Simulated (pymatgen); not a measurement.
# Replacing P by V in LiMnPO₄: what the powder lines tell

LiMnPO₄, monoclinic, space group P2₁ (No. 4), a = 7.950 Å, b = 4.996 Å, c = 8.505 Å and β = 101.5° (computed by DFT). Kinematic patterns for Cu Kα radiation (1.5418 Å), with 5 %, 10 % and 20 % of the P atoms replaced at random by V. Each pattern is scaled to its strongest line.

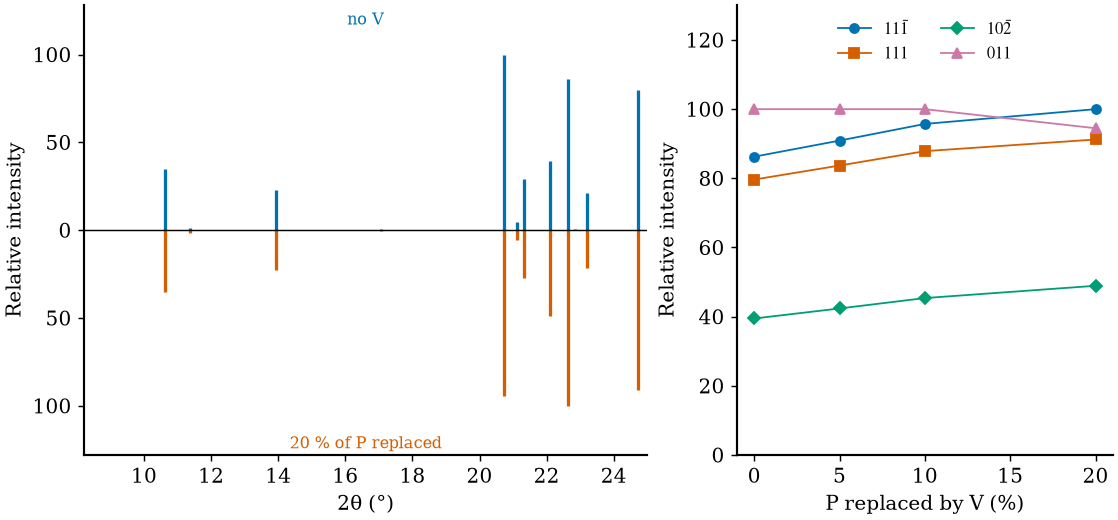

(111̄) at 22.63° changes most, from 86 % of the strongest line to 100 %. V has 23 electrons, P 15, so the site scatters X-rays more strongly, and lines in which it adds to or cancels the other atoms grow or fade. The cell was kept fixed, so the lines stay where they are; in a real solid solution the lattice constants would change too and shift them. Whether LiMnPO₄ takes this structure at room conditions isn't tested here.

Wall times of the underlying runs (pymatgen, X-ray powder pattern, LiMnPO4): 4 runs, 2.2 to 2.3 s each, on 1 thread of Arm Neoverse N1, shared host.
